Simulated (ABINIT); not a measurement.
## Beyond one shot: CuCl (R3m)

How far does self-consistency move the gap of CuCl (R3m)?

Main program and level: ABINIT 10.8.3; LDA and many-body steps on it, plane waves.

In doubt: a PseudoDojo file used here is known to give poor structures and forces, which bears on pressures, cells, forces and phonons.

## Step 1: The structure

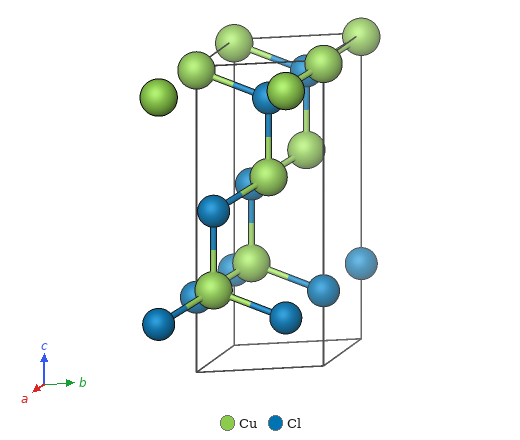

The starting structure, seen slightly off an axis (copper green, chlorine blue). 2×1×1 cells are drawn. This picture shows the conventional cell, with its axes. Bonds to atoms that aren't drawn are left out. Some periodic images of atoms are drawn too.

The cell and positions are those that the Materials Project relaxed with its own functionals (PBE, PBE+U or r2SCAN), kept fixed. This is not the form that CuCl usually takes at ambient conditions.

## Step 2: Empty states on the mesh, 4×4×4 mesh, 53 bands

This step: ABINIT 10.8.3; DFT, LDA, plane waves, norm-conserving pseudopotentials.

The sums over transitions need many empty states on a uniform mesh; this step solves for them.

Contents of run.abi:

```
acell 3*1.0 Angstrom
rprim 
  1.917158992637 1.106872260478 3.068559507900
  -1.917158992637 1.106872260478 3.068559507900
  -0.000000000000 -2.213744520957 3.068559507900
ntypat 2
znucl 29 17
natom 2
typat 1 2
xred 
  0.987294000000 0.987294000000 0.987294000000
  0.245706000000 0.245706000000 0.245706000000
pp_dirpath "pseudos"
pseudos "Cu.upf, Cl.upf"
ecut 38
ngkpt 4 4 4
nshiftk 1
shiftk 0 0 0
kptopt 1
chksymbreak 0
iscf -2
irdden 1
istwfk *1
nband 53
nbdbuf 4
tolwfr 1e-09
nstep 60
prtvol 0
indata_prefix "in"
outdata_prefix "out"
tmpdata_prefix "tmp"
```

The run is started by

```
> OMP_NUM_THREADS=1 mpirun -n 8 abinit run.abi > log
```

Numbers of over 12 decimals in the logs are rounded to 6 here.

Log:

```text
.Version 10.8.3 of ABINIT. v10.8.2 released Aug 2026.

 Symmetries : space group R3 m (#160); Bravais hR (rhombohedral)
[... echo of the input left out ...]
== DATASET  1 ==================================================================
-   mpi_nproc: 8, omp_nthreads: 1 (-1 if OMP is not activated)
-    --> not optimal distribution: autoparal keyword recommended in input file <--

--- !DatasetInfo
iteration_state: {dtset: 1, }
dimensions: {natom: 2, nkpt: 13, mband: 53, nsppol: 1, nspinor: 1, nspden: 1, mpw: 2970, }
cutoff_energies: {ecut:  38.0, pawecutdg:  -1.0, }
[...]
1.31507    1.34529    1.34529    1.54843    1.61253    1.61253    1.71125    1.71125
   1.72057    1.75221    1.75221    1.76679    1.84006    1.89904    1.90656    1.90656
   1.91849    1.91849    1.92332    1.95711    1.95757
 prteigrs : prtvol=0 or 1, do not print more k-points.

== END DATASET(S) ==============================================================
================================================================================

 -outvars: echo values of variables after computation  --------
            nband          53
             nkpt          13
          spgroup         160
 [... the other variables as echoed above ...]

 Calculation completed.
```

Elapsed: 18 s, on 8 MPI ranks of Arm Neoverse N1, shared host; peak memory 0.5 GiB; 2.4 min of CPU time.

This step gave:

```yaml
gap: 0.3954 eV
k_of_the_valence_top: 0, 0, 0
k_of_the_conduction_bottom: 0, 0, 0
least_direct_gap: 0.3954 eV
k_points_computed: 13
lowest_point_of_the_top_converged_band_above_the_valence_top: 45.85 eV
```

On this mesh the gap is 0.395 eV.

The density comes from a self-consistent run that is not shown.

## Step 3: Screening, 4×4×4 mesh, 49 bands, screening to 106.1 eV

The RPA dielectric matrix is built and inverted for each q.

This step: RPA screening on LDA, plane waves, norm-conserving pseudopotentials.

run.abi: that of step 2 with these lines changed.

```diff
@@ -20,10 +20,11 @@
 chksymbreak 0
-iscf -2
-irdden 1
 istwfk *1
-nband 53
-nbdbuf 4
-tolwfr 1e-09
-nstep 60
-prtvol 0
+occopt 1
+irdwfk 1
+optdriver 3
+nband 49
+ecuteps 3.9
+inclvkb 2
+awtr 1
+symchi 1
 indata_prefix "in"
```

Log:

```text
.Version 10.8.3 of ABINIT. v10.8.2 released Aug 2026.

 Symmetries : space group R3 m (#160); Bravais hR (rhombohedral)
[... echo of the input left out ...]
== DATASET  1 ==================================================================
-   mpi_nproc: 8, omp_nthreads: 1 (-1 if OMP is not activated)

--- !DatasetInfo
iteration_state: {dtset: 1, }
dimensions: {natom: 2, nkpt: 13, mband: 49, nsppol: 1, nspinor: 1, nspden: 1, mpw: 2970, }
cutoff_energies: {ecut:  38.0, pawecutdg:  -1.0, }
electrons: {nelect:   2.60000000E+01, charge:   0.00000000E+00, occopt:   1.00000000E+00, tsmear:   1.00000000E-02, }

 SCREENING: Calculation of the susceptibility and dielectric matrices

 Based on a program developped by R.W. Godby, V. Olevano, G. Onida, and L. Reining.
 Incorporated in ABINIT by V. Olevano, G.-M. Rignanese, and M. Torrent.
.Using double precision arithmetic ; gwpc =  8

[... cell and pseudopotentials left out ...]
--------------------------------------------------------------------------------

 ==== K-mesh for the wavefunctions ====
 Number of points in the irreducible wedge :    13
[... list of points left out ...]
 Together with  6 symmetry operations and time-reversal symmetry
 yields    64 points in the full Brillouin Zone.

 ==== Q-mesh for the screening function ====
 Number of points in the irreducible wedge :    13
[... list of points left out ...]
 Together with  6 symmetry operations and time-reversal symmetry
 yields    64 points in the full Brillouin Zone.

 setmesh: FFT mesh size selected  =    27x   27x   27
          total number of points  =        19683

 vcoul_init : cutoff-mode = AUXILIARY_FUNCTION
 q-points for optical limit:   1
     1)      0.000010    0.000020    0.000030

- screening: taking advantage of time-reversal symmetry
- Maximum band index for partially occupied states nbvw = 13
- Remaining bands to be divided among processors   nbcw = 36
- Number of bands treated by each node ~4

 Number of electrons calculated from density =   26.0000; Expected =   26.0000
 average of density, n =  0.098613
 r_s =    1.3427
 omega_plasma =   30.2917 [eV]

 calculating chi0 at frequencies [eV] :
  1    0.000000E+00    0.000000E+00
  2    0.000000E+00    3.029167E+01

--------------------------------------------------------------------------------
  q-point number  1        q = ( 0.000000, 0.000000, 0.000000) [r.l.u.]
--------------------------------------------------------------------------------
[... chi0 elements left out ...]
 For q-point:  0.000010 0.000020 0.000030
  dielectric constant =  23.7880
  dielectric constant without local fields =  24.3308

  Average fulfillment of the sum rule on Im[epsilon] for q-point    1 :     30.26  [%]
[... wings left out ...]
  q-point number  2        q = ( 0.250000, 0.000000, 0.000000) [r.l.u.]
--------------------------------------------------------------------------------
[... chi0 elements left out ...]
  Average fulfillment of the sum rule on Im[epsilon] for q-point    2 :     40.40  [%]

 [... 11 further q-points ...]
```

Wall time 43 s (8 MPI ranks); peak memory 1.2 GiB.

This step gave:

| Item | Value |
| --- | --- |
| ε∞ with local fields, on this mesh, along the program's q direction | 23.79 |
| the same without local fields | 24.33 |
| plasma frequency | 30.29 eV |
| plane waves in the screening matrix | 113 |

Local fields lower ε∞ by 2 %. On a Γ-centred mesh this coarse the value itself is usually too large, while a short band sum pulls it down.

## Step 4: G0W0

The self-energy is evaluated for the states that the input lists, and the levels follow from it, in one-shot runs by the linearised quasiparticle equation.

This step: G0W0 on LDA, plane waves, norm-conserving pseudopotentials.

run.abi: that of step 3 with these lines changed.

```diff
@@ -23,8 +23,15 @@
 irdwfk 1
-optdriver 3
+optdriver 4
 nband 49
+gwcalctyp 0
+ecutsigx 38
+symsigma 1
+nkptgw 1
+kptgw 
+  0.0000000000 0.0000000000 0.0000000000
+bdgw 
+  12 16
 ecuteps 3.9
-inclvkb 2
-awtr 1
-symchi 1
+irdscr 1
+ppmodel 1
 indata_prefix "in"
```

Log:

```text
.Version 10.8.3 of ABINIT. v10.8.2 released Aug 2026.

 Symmetries : space group R3 m (#160); Bravais hR (rhombohedral)
[... echo of the input left out ...]
== DATASET  1 ==================================================================
-   mpi_nproc: 8, omp_nthreads: 1 (-1 if OMP is not activated)

--- !DatasetInfo
iteration_state: {dtset: 1, }
dimensions: {natom: 2, nkpt: 13, mband: 49, nsppol: 1, nspinor: 1, nspden: 1, mpw: 2970, }
cutoff_energies: {ecut:  38.0, pawecutdg:  -1.0, }
electrons: {nelect:   2.60000000E+01, charge:   0.00000000E+00, occopt:   1.00000000E+00, tsmear:   1.00000000E-02, }

 SIGMA: Calculation of the GW corrections

 Based on a program developped by R.W. Godby, V. Olevano, G. Onida, and L. Reining.
 Incorporated in ABINIT by V. Olevano, G.-M. Rignanese, and M. Torrent.
.Using double precision arithmetic ; gwpc =  8

[... cell and pseudopotentials left out ...]
--------------------------------------------------------------------------------

 ==== K-mesh for the wavefunctions ====
 Number of points in the irreducible wedge :    13
[... list of points left out ...]
 Together with  6 symmetry operations and time-reversal symmetry
 yields    64 points in the full Brillouin Zone.

 ==== Q-mesh for screening function ====
 Number of points in the irreducible wedge :    13
[... list of points left out ...]
 Together with  6 symmetry operations and time-reversal symmetry
 yields    64 points in the full Brillouin Zone.

 vcoul_init : cutoff-mode = AUXILIARY_FUNCTION
 q-points for optical limit:   1
     1)      0.000010    0.000020    0.000030
 setmesh: FFT mesh size selected  =    40x   40x   40
          total number of points  =        64000

 Number of electrons calculated from density =   26.0000; Expected =   26.0000
 average of density, n =  0.098613
 r_s =    1.3427
 omega_plasma =   30.2917 [eV]

 === KS Band Gaps ===
  >>>> For spin  1
   Minimum direct gap =   0.3953 [eV], located at k-point      :   0.0000  0.0000  0.0000
   Fundamental gap    =   0.3953 [eV], Top of valence bands at :   0.0000  0.0000  0.0000
                                       Bottom of conduction at :   0.0000  0.0000  0.0000
 SIGMA fundamental parameters:
 PLASMON POLE MODEL  1
 number of plane-waves for SigmaX                 2921
 number of plane-waves for SigmaC and W            113
 number of plane-waves for wavefunctions          2921
 number of bands                                    49
 number of independent spin polarizations            1
 number of spinorial components                      1
 number of k-points in IBZ                          13
 number of q-points in IBZ                          13
 number of symmetry operations                       6
 number of k-points in BZ                           64
 number of q-points in BZ                           64
 number of frequencies for dSigma/dE                 9
 frequency step for dSigma/dE [eV]                0.25
 number of omega for Sigma on real axis              0
 max omega for Sigma on real axis  [eV]           0.00
 zcut for avoiding poles [eV]                     0.10

 EPSILON^-1 parameters (SCR file):
 dimension of the eps^-1 matrix on file            113
 dimension of the eps^-1 matrix used               113
 number of plane-waves for wavefunctions          2921
 number of bands                                    49
 number of q-points in IBZ                          13
 number of frequencies                               2
 number of real frequencies                          1
 number of imag frequencies                          1

 matrix elements of self-energy operator (all in [eV])

 Perturbative Calculation

--- !SelfEnergy_ee
iteration_state: {dtset: 1, }
kpoint     : [   0.000,    0.000,    0.000, ]
spin       : 1
KS_gap     :    0.395
QP_gap     :    1.537
Delta_QP_KS:    1.142
data: !SigmaeeData |
     Band     E0 <VxcDFT>   SigX SigC(E0)      Z dSigC/dE  Sig(E)    E-E0       E
       12   4.199 -28.327 -35.313   6.421   0.739  -0.354 -28.745  -0.417   3.781
       13   4.199 -28.327 -35.313   6.421   0.739  -0.354 -28.745  -0.417   3.781
       14   4.594 -11.479  -6.850  -3.731   0.808  -0.238 -10.754   0.725   5.319
       15  10.662 -11.649  -6.002  -4.249   0.807  -0.239 -10.521   1.128  11.790
       16  10.662 -11.649  -6.002  -4.249   0.807  -0.239 -10.521   1.128  11.790

== END DATASET(S) ==============================================================
================================================================================

 -outvars: echo values of variables after computation  --------
           etotal      0.0000000000E+00
            nband          49
             nkpt          13
          spgroup         160
 [... the other variables as echoed above ...]

 Calculation completed.
```

Elapsed: 4.6 s, on 8 MPI ranks; peak memory 0.62 GiB; 36 s of CPU time.

Numbers from this step:

- G0W0 gap on the points computed: 1.538 eV
- starting gap on the mesh: 0.3954 eV
- k of the valence top: 0, 0, 0
- k of the conduction bottom: 0, 0, 0
- Z at the valence top: 0.739
- Z at the conduction bottom: 0.808
- least direct G0W0 gap on the computed points: 1.538 eV

The gap on the mesh goes from 0.40 eV to 1.54 eV, a correction of +1.14 eV.

## Step 5: evGW0, cycle 1

This step: evGW0 on LDA, plane waves, norm-conserving pseudopotentials.

run.abi: that of step 4 with these lines changed.

```diff
@@ -25,10 +25,34 @@
 nband 49
-gwcalctyp 0
+gwcalctyp 10
 ecutsigx 38
 symsigma 1
-nkptgw 1
+nkptgw 13
 kptgw 
   0.0000000000 0.0000000000 0.0000000000
+  0.2500000000 0.0000000000 0.0000000000
+  0.5000000000 0.0000000000 0.0000000000
+  0.2500000000 0.2500000000 0.0000000000
+  0.5000000000 0.2500000000 0.0000000000
+  -0.2500000000 0.2500000000 0.0000000000
+  0.5000000000 0.5000000000 0.0000000000
+  0.2500000000 0.2500000000 0.2500000000
+  0.5000000000 0.2500000000 0.2500000000
+  -0.2500000000 0.2500000000 0.2500000000
+  0.5000000000 0.5000000000 0.2500000000
+  -0.2500000000 0.5000000000 0.2500000000
+  0.5000000000 0.5000000000 0.5000000000
 bdgw 
-  12 16
+  6 17
+  6 17
+  6 17
+  6 17
+  6 17
+  6 17
+  6 17
+  6 17
+  6 17
+  6 17
+  6 17
+  6 17
+  6 17
 ecuteps 3.9
```

Log:

```text
.Version 10.8.3 of ABINIT. v10.8.2 released Aug 2026.

 Symmetries : space group R3 m (#160); Bravais hR (rhombohedral)
[... echo of the input left out ...]
== DATASET  1 ==================================================================
-   mpi_nproc: 8, omp_nthreads: 1 (-1 if OMP is not activated)

--- !DatasetInfo
iteration_state: {dtset: 1, }
dimensions: {natom: 2, nkpt: 13, mband: 49, nsppol: 1, nspinor: 1, nspden: 1, mpw: 2970, }
cutoff_energies: {ecut:  38.0, pawecutdg:  -1.0, }
electrons: {nelect:   2.60000000E+01, charge:   0.00000000E+00, occopt:   1.00000000E+00, tsmear:   1.00000000E-02, }

 SIGMA: Calculation of the GW corrections

 Based on a program developped by R.W. Godby, V. Olevano, G. Onida, and L. Reining.
 Incorporated in ABINIT by V. Olevano, G.-M. Rignanese, and M. Torrent.
.Using double precision arithmetic ; gwpc =  8

[... cell and pseudopotentials left out ...]
--------------------------------------------------------------------------------

 ==== K-mesh for the wavefunctions ====
 Number of points in the irreducible wedge :    13
[... list of points left out ...]
 Together with  6 symmetry operations and time-reversal symmetry
 yields    64 points in the full Brillouin Zone.

 ==== Q-mesh for screening function ====
 Number of points in the irreducible wedge :    13
[... list of points left out ...]
 Together with  6 symmetry operations and time-reversal symmetry
 yields    64 points in the full Brillouin Zone.

 vcoul_init : cutoff-mode = AUXILIARY_FUNCTION
 q-points for optical limit:   1
     1)      0.000010    0.000020    0.000030
 setmesh: FFT mesh size selected  =    40x   40x   40
          total number of points  =        64000

 Number of electrons calculated from density =   26.0000; Expected =   26.0000
[...]
spin       : 1
KS_gap     :    5.783
QP_gap     :    6.965
Delta_QP_KS:    1.182
data: !SigmaeeData |
     Band     E_DFT   <VxcDFT>   E(N-1)  <Hhartree>   SigX  SigC[E(N-1)]    Z     dSigC/dE  Sig[E(N)]  DeltaE  E(N)_pert E(N)_diago
[...]
--- !SelfEnergy_ee
iteration_state: {dtset: 1, }
kpoint     : [   0.500,    0.500,    0.500, ]
spin       : 1
KS_gap     :    3.141
QP_gap     :    4.574
Delta_QP_KS:    1.433
data: !SigmaeeData |
     Band     E_DFT   <VxcDFT>   E(N-1)  <Hhartree>   SigX  SigC[E(N-1)]    Z     dSigC/dE  Sig[E(N)]  DeltaE  E(N)_pert E(N)_diago
[...]
16    11.023   -12.502    11.023    23.525    -7.066    -4.117     0.803    -0.246   -11.443     1.059    12.082    12.342
       17    11.023   -12.502    11.023    23.525    -7.066    -4.117     0.803    -0.246   -11.443     1.059    12.082    12.342

 New Fermi energy :        1.676689E-01 Ha ,    4.562504E+00 eV

 === QP Band Gaps ===
  >>>> For spin  1
   Minimum direct gap =   1.8576 [eV], located at k-point      :   0.0000  0.0000  0.0000
   Fundamental gap    =   1.8576 [eV], Top of valence bands at :   0.0000  0.0000  0.0000
                                       Bottom of conduction at :   0.0000  0.0000  0.0000

 writing QP data on file : out_QPS

 Convergence of QP corrections
 >>>>> For spin  1 <<<<<
.  kptgw no:  1; Maximum DeltaE = (  -0.417   0.000) for band index: 12
.  kptgw no:  2; Maximum DeltaE = (  -0.437   0.000) for band index: 12
.  kptgw no:  3; Maximum DeltaE = (  -0.466   0.000) for band index: 12
[...]
.  kptgw no: 12; Maximum DeltaE = (  -0.466   0.000) for band index: 10
.  kptgw no: 13; Maximum DeltaE = (  -0.495   0.000) for band index: 11

== END DATASET(S) ==============================================================
================================================================================

 -outvars: echo values of variables after computation  --------
           etotal      0.0000000000E+00
            nband          49
             nkpt          13
          spgroup         160
 [... the other variables as echoed above ...]

 Calculation completed.
```

Run time: 77 s. Hardware: 8 MPI ranks; peak memory 2.1 GiB.

This step gave:

- quasiparticle gap on the mesh: 1.857 eV
- gap of the density functional on the mesh: 0.3954 eV
- k of the valence top: 0, 0, 0
- k of the conduction bottom: 0, 0, 0
- Z at the valence top: 0.739
- Z at the conduction bottom: 0.808
- least direct quasiparticle gap on the computed points: 1.857 eV

Against G0W0 in ABINIT (4×4×4 mesh, 49 bands, screening to 106.1 eV, Godby-Needs plasmon pole), the gap moves by +0.319 eV. This first cycle still uses the starting levels; it takes the full correction, at all points of the mesh, and its linearised value is 1.538 eV.

## Step 6: evGW0, cycle 2

The corrected levels of the last cycle go back in.

run.abi: that of step 5 with these lines changed.

```diff
@@ -60,2 +60,3 @@
 ppmodel 1
+irdqps 1
 indata_prefix "in"
```

Log:

```text
.Version 10.8.3 of ABINIT. v10.8.2 released Aug 2026.

 Symmetries : space group R3 m (#160); Bravais hR (rhombohedral)
[... echo of the input left out ...]
== DATASET  1 ==================================================================
-   mpi_nproc: 8, omp_nthreads: 1 (-1 if OMP is not activated)

--- !DatasetInfo
iteration_state: {dtset: 1, }
dimensions: {natom: 2, nkpt: 13, mband: 49, nsppol: 1, nspinor: 1, nspden: 1, mpw: 2970, }
cutoff_energies: {ecut:  38.0, pawecutdg:  -1.0, }
[...]
.  kptgw no:  3; Maximum DeltaE = (   0.020   0.000) for band index: 12
[...]
.  kptgw no: 12; Maximum DeltaE = (   0.012   0.000) for band index: 10
.  kptgw no: 13; Maximum DeltaE = (   0.016   0.000) for band index: 12

== END DATASET(S) ==============================================================
================================================================================

 -outvars: echo values of variables after computation  --------
           etotal      0.0000000000E+00
            nband          49
             nkpt          13
          spgroup         160
 [... the other variables as echoed above ...]

 Calculation completed.
```

Wall time 79 s (8 MPI ranks); peak memory 2.1 GiB; 11 min of CPU time.

Numbers from this step:

| Quantity | Value |
| --- | --- |
| quasiparticle gap on the mesh | 1.779 eV |
| gap of the density functional on the mesh | 0.3954 eV |
| k of the valence top | 0, 0, 0 |
| k of the conduction bottom | 0, 0, 0 |
| least direct quasiparticle gap on the computed points | 1.779 eV |

Against the cycle before, the gap moves by −0.078 eV.

[end of part 1 of 3]

[Paths, hosts, dates, memory and timing lines, banners, echoed tables and standing remarks are left out of the program output.]

[Logs are printed without paths, hosts, clocks, repeated set-up lines and the standing remarks that a program may print on its own settings, such as how far it seeks lower states.]

[Runs of the session that timed out or met a known fault of the program may be left out.]

[Hosts, paths, dates, database ids (printed as entryN), source tags and the programs' standing remarks are cut or masked in the printed files.]

[G0W0 gaps are taken among the corrected bands and points alone; a level outside them can change the order at an edge.]

[Where the unnamed code stands beside ABINIT at settings called matched, ABINIT's density can come from a denser mesh and the files from another edition; pairs whose starting gaps differed by over 0.03 eV were left out, so agreement reads better than it is.]
